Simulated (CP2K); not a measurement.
# BLYP-D3(BJ)/DZVP-MOLOPT-SR-GTH (core potential) run of SF4 (sulfur tetrafluoride)

What is the energy change on altering one bond length of SF4 (sulfur tetrafluoride) at BLYP-D3(BJ)/DZVP-MOLOPT-SR-GTH (core potential)? 

Program for the calculation: CP2K 2026.2.

2 further runs of the same task are left out: 2 set aside as unsound or not needed.

**The experiment to reproduce.**

From NIST CCCBDB, for the gas: dipole moment 0.63 D.

How close the calculation comes is told below.

### Step 1. The molecule

SF4 has 5 atoms, charge 0, and is taken as a singlet. As SMILES, `FS(F)(F)F`. The shape is that of a PBE0-D4/def2-TZVP optimisation.

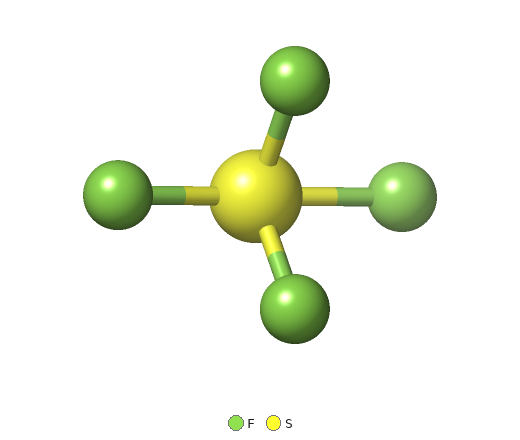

The structure, seen from a chosen angle (fluorine green, sulfur yellow).

### Step 2. The energy at BLYP-D3(BJ)/DZVP-MOLOPT-SR-GTH (core potential)

Input file calc.inp:

```
&GLOBAL
  PROJECT_NAME calc
  RUN_TYPE ENERGY
  PRINT_LEVEL MEDIUM
&END

&FORCE_EVAL
  METHOD QS
  &DFT
    BASIS_SET_FILE_NAME BASIS_MOLOPT
    POTENTIAL_FILE_NAME GTH_POTENTIALS
    &QS
      METHOD GPW
      EPS_DEFAULT 1.0E-10
    &END
    &MGRID
      CUTOFF 400
      REL_CUTOFF 50
      NGRIDS 4
    &END
    &POISSON
      PERIODIC NONE
      POISSON_SOLVER MULTIPOLE
    &END
    &SCF
      SCF_GUESS ATOMIC
      EPS_SCF 1.0E-06
      MAX_SCF 80
      ADDED_MOS 3
      &DIAGONALIZATION
        ALGORITHM STANDARD
      &END
      &MIXING
        METHOD DIRECT_P_MIXING
        ALPHA 0.4
      &END
    &END
    &XC
      &XC_FUNCTIONAL BLYP
      &END
      &VDW_POTENTIAL
        POTENTIAL_TYPE PAIR_POTENTIAL
        &PAIR_POTENTIAL
          TYPE DFTD3(BJ)
          PARAMETER_FILE_NAME dftd3.dat
          REFERENCE_FUNCTIONAL BLYP
          R_CUTOFF 15
        &END
      &END
    &END
    &PRINT
      &MOMENTS
        PERIODIC F
        REFERENCE COM
        MAX_MOMENT 1
      &END
      &MO ON
        ENERGIES T
        OCCUPATION_NUMBERS T
        NDIGITS 6
        &EACH
          QS_SCF 0
        &END
        ADD_LAST NUMERIC
      &END
      &HIRSHFELD OFF
      &END
    &END
  &END
  &SUBSYS
    &CELL
      ABC 10 8.6 9
      PERIODIC NONE
    &END
    &COORD
      F     -0.561200    -0.228000     1.172800
      S      0.064000    -0.357400    -0.243000
      F      1.536700    -0.462000     0.491400
      F     -1.440100    -0.077300    -0.858200
      F      0.400600     1.124600    -0.563100
    &END
    &TOPOLOGY
      &CENTER_COORDINATES
      &END
    &END
    &KIND F
      BASIS_SET DZVP-MOLOPT-SR-GTH-q7
      POTENTIAL GTH-BLYP-q7
    &END
    &KIND S
      BASIS_SET DZVP-MOLOPT-SR-GTH-q6
      POTENTIAL GTH-BLYP-q6
    &END
  &END
&END
```

The run is started by

```sh
$ OMP_NUM_THREADS=1 cp2k.psmp -i calc.inp > calc.out 2>&1
```

The log of the run:

```text
CP2K| version string:                                       CP2K version 2026.2
[...]
 GLOBAL| Method name                                                        CP2K
[...]
 GLOBAL| Run type                                                         ENERGY
[...]
 DFT| Spin restricted Kohn-Sham (RKS) calculation                            RKS
 DFT| Multiplicity                                                             1
[...]
 DFT| Charge                                                                   0
[...]
 FUNCTIONAL| BECKE88:
 FUNCTIONAL| LYP:
[...]
 QS| Method:                                                                 GPW
[...]
 QS| Density cutoff [a.u.]:                                                200.0
[...]
 QS| Relative density cutoff [a.u.]:                                        25.0
[...]
                             - Atoms:                                          5
[...]
                             - Spherical basis functions:                     65
[...]
 Number of electrons:                                                         34
[...]
     1 P_Mix/Diag. 0.40E+00    1.3     0.69419383      -107.4700990170 -1.07E+02
[...]
    14 DIIS/Diag.  0.99E-06    1.4     0.00000087      -107.0925453834 -7.19E-11
  *** SCF run converged in    14 steps ***
[...]
  Overlap energy of the core charge distribution:               0.00000001461136
  Self energy of the core charge distribution:               -282.73989303643839
  Core Hamiltonian energy:                                     78.49384244780467
  Hartree energy:                                             118.10009756128476
  Exchange-correlation energy:                                -20.94101687230323
  Dispersion energy:                                           -0.00557549831711
  Total energy:                                              -107.09254538335792
[...]
                     Mulliken Population Analysis
 #  Atom  Element  Kind  Atomic population                           Net charge
       1     F        1          7.152087                             -0.152087
       2     S        2          5.111171                              0.888829
       3     F        1          7.292785                             -0.292785
       4     F        1          7.292562                             -0.292562
       5     F        1          7.151395                             -0.151395
 # Total charge                             34.000000                 -0.000000
[...]
  Dipole moment [Debye]
    X=  0.8885450E-01 Y= -0.5092690E+00 Z= -0.3488225E+00  Total=      0.6236403
 ENERGY| Total FORCE_EVAL ( QS ) energy [hartree]           -107.092545383357916
[...]
```

It took 23 s on 1 thread of Intel Xeon Platinum 8259CL at 2.50GHz (Skylake/Cascade Lake), shared host; peak memory 0.76 GiB.

### Step 3. The distorted shape at the same level

Input file qs.inp:

```
&GLOBAL
 PROJECT_NAME qs
 RUN_TYPE ENERGY
 PRINT_LEVEL MEDIUM
&END GLOBAL

&FORCE_EVAL
 METHOD QUICKSTEP
 &DFT
  BASIS_SET_FILE_NAME BASIS_MOLOPT
  POTENTIAL_FILE_NAME GTH_POTENTIALS
  &QS
   METHOD GPW
   EPS_DEFAULT 1.0E-10
  &END QS
  &MGRID
   CUTOFF 400
   REL_CUTOFF 50
   NGRIDS 4
  &END MGRID
  &POISSON
   PERIODIC NONE
   POISSON_SOLVER MULTIPOLE
  &END POISSON
  &SCF
   SCF_GUESS ATOMIC
   EPS_SCF 1.0E-06
   MAX_SCF 150
   ADDED_MOS 3
   &DIAGONALIZATION
    ALGORITHM STANDARD
   &END DIAGONALIZATION
   &MIXING
    METHOD BROYDEN_MIXING
    ALPHA 0.4
    NBUFFER 8
   &END MIXING
  &END SCF
  &XC
   &XC_FUNCTIONAL BLYP
   &END XC_FUNCTIONAL
   &VDW_POTENTIAL
    POTENTIAL_TYPE PAIR_POTENTIAL
    &PAIR_POTENTIAL
     TYPE DFTD3(BJ)
     PARAMETER_FILE_NAME dftd3.dat
     REFERENCE_FUNCTIONAL BLYP
     R_CUTOFF 15
    &END PAIR_POTENTIAL
   &END VDW_POTENTIAL
  &END XC
  &PRINT
   &MOMENTS
    PERIODIC F
    REFERENCE COM
    MAX_MOMENT 1
   &END MOMENTS
   &MO ON
    ENERGIES T
    OCCUPATION_NUMBERS T
    NDIGITS 6
    &EACH
     QS_SCF 0
    &END EACH
    ADD_LAST NUMERIC
   &END MO
   &HIRSHFELD OFF
   &END HIRSHFELD
  &END PRINT
 &END DFT
 &SUBSYS
  &CELL
   ABC 10 8.8 9
   PERIODIC NONE
  &END CELL
  &COORD
   F     -0.611700    -0.450345     1.220825
   S      0.013500    -0.579745    -0.194975
   F      1.486200    -0.684345     0.539425
   F     -1.490600    -0.299645    -0.810175
   F      0.400600     1.124600    -0.563100
  &END COORD
  &TOPOLOGY
   &CENTER_COORDINATES
   &END CENTER_COORDINATES
  &END TOPOLOGY
  &KIND F
   BASIS_SET DZVP-MOLOPT-SR-GTH-q7
   POTENTIAL GTH-BLYP-q7
  &END KIND
  &KIND S
   BASIS_SET DZVP-MOLOPT-SR-GTH-q6
   POTENTIAL GTH-BLYP-q6
  &END KIND
 &END SUBSYS
&END FORCE_EVAL
```

The run is started by

```sh
$ OMP_NUM_THREADS=1 cp2k.psmp -i qs.inp > qs.out 2>&1
```

The log of the run:

```text
CP2K| version string:                                       CP2K version 2026.2
[...]
 GLOBAL| Method name                                                        CP2K
[...]
 GLOBAL| Run type                                                         ENERGY
[...]
 DFT| Spin restricted Kohn-Sham (RKS) calculation                            RKS
 DFT| Multiplicity                                                             1
[...]
 DFT| Charge                                                                   0
[...]
 FUNCTIONAL| BECKE88:
 FUNCTIONAL| LYP:
[...]
 QS| Method:                                                                 GPW
[...]
 QS| Density cutoff [a.u.]:                                                200.0
[...]
 QS| Relative density cutoff [a.u.]:                                        25.0
[...]
                             - Atoms:                                          5
[...]
                             - Spherical basis functions:                     65
[...]
 Number of electrons:                                                         34
[...]
     1 NoMix/Diag. 0.40E+00    1.2     0.69782862      -107.3440046563 -1.07E+02
[...]
   114 Broy./Diag. 0.40E+00    1.8     0.00000021      -107.0905793018  1.52E-05
  *** SCF run converged in   114 steps ***
[...]
  Overlap energy of the core charge distribution:               0.00000000782686
  Self energy of the core charge distribution:               -282.73989303643839
  Core Hamiltonian energy:                                     78.12140580691928
  Hartree energy:                                             118.37767631275713
  Exchange-correlation energy:                                -20.84424613483275
  Dispersion energy:                                           -0.00552225804838
  Total energy:                                              -107.09057930181622
[...]
                     Mulliken Population Analysis
 #  Atom  Element  Kind  Atomic population                           Net charge
       1     F        1          7.130403                             -0.130403
       2     S        2          5.063915                              0.936085
       3     F        1          7.265398                             -0.265398
       4     F        1          7.264936                             -0.264936
       5     F        1          7.275348                             -0.275348
 # Total charge                             34.000000                 -0.000000
[...]
  Dipole moment [Debye]
    X= -0.2010540E+00 Y= -0.1564386E+01 Z= -0.2157619E-01  Total=      1.5774005
 ENERGY| Total FORCE_EVAL ( QS ) energy [hartree]           -107.090579301816220
[...]
```

It took 3.4 min on 1 thread of Intel Xeon Platinum 8259CL at 2.50GHz (Skylake/Cascade Lake), shared host; peak memory 1.3 GiB.

### Step 4. Outcome

At BLYP-D3(BJ)/DZVP-MOLOPT-SR-GTH (core potential):

| quantity | value |
| --- | --- |
| first shape: total energy | -107.09255 Eh |
| first shape: dipole moment | 0.62 D |
| first shape: HOMO energy | -8.14 eV |
| first shape: LUMO energy | -2.85 eV |
| first shape: HOMO–LUMO gap | 5.29 eV |
| first shape: dispersion energy | -14.64 kJ/mol |
| distorted shape: total energy | -107.09058 Eh |
| distorted shape: dipole moment | 1.58 D |
| distorted shape: HOMO energy | -8.55 eV |
| distorted shape: LUMO energy | -4.12 eV |
| distorted shape: HOMO–LUMO gap | 4.43 eV |
| distorted shape: dispersion energy | -14.50 kJ/mol |
| energy change with the S2–F5 bond stretched from 1.553 to 1.786 Å | 0.053 eV |

In words: With the S2–F5 bond stretched from 1.553 to 1.786 Å the energy rises by 0.05 eV (5.2 kJ/mol). The first shape isn't relaxed at this level, so the change isn't measured from a minimum. Experiment gives 0.63 D for the dipole moment (NIST CCCBDB), so the computed value is within 0.01 D.
